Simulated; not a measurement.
The site moment computed for GdCl3, space group P6_3/m.

Method: LDA with U = 6 eV on Gd f; plane-wave spin-polarised DFT, collinear, default PAW files, self-consistent single point. Run with cutoff 420 eV, 6×6×8 k-mesh, Fermi-Dirac occupations, smearing width 0.05 eV, initial order antiferro +-, supercell matrix ([1, 0, 0], [0, 1, 0], [0, 0, 1]), start orbitals atoms, PAW set soft 2, starting moments 7 -7 0 0 0 0 0 0 μB. Functional: LDA with U = 6 eV on Gd f. The state is antiferromagnetic and need not be the lowest. The cell is a database entry; whether it is the phase that this substance takes at low temperature was not checked, so the results belong to this structure alone. The 4f shell is half filled, so it carries no orbital moment to first order.

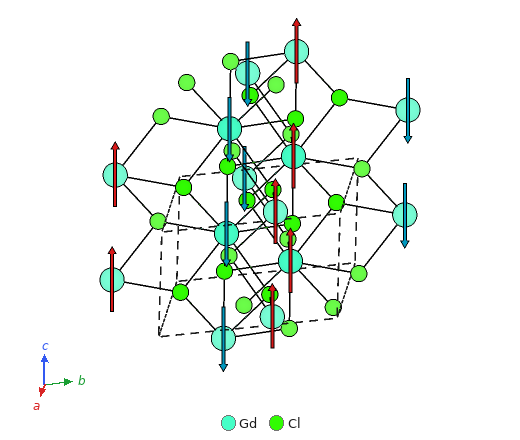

Site moment as arrows, the longest 6.99 μB. Up and down stand for the sign. Arrows give size and sign along the axis of quantisation, drawn up and down the page. The two directions have two colours. 1×1×2 cells are drawn. Some periodic images of atoms are drawn too.

**Question.** What does this show?

By Hund's rule a half-filled 4f shell holds seven parallel spins, so Gd carries about 7 μB. Opposed moments of equal size cancel, so the cell has no net moment. Symmetry leaves 2 kinds of site among the 8 atoms, and equivalent atoms carry values of equal size. Of the site moment by atom, the largest in size is 6.99 μB, on Gd1.

The run (SCF, LDA+U, spin-polarised, GdCl3, 8 atoms, k-mesh 6×6×8, cutoff 420 eV) took 34 s on 4 threads of Arm Neoverse V1, shared host.

[Hosts, paths, dates, database ids (printed as entryN), source tags and the programs' standing remarks are cut or masked in the printed files.]

[Where a cell is said to come from a database of computed structures, the database is the Materials Project.]
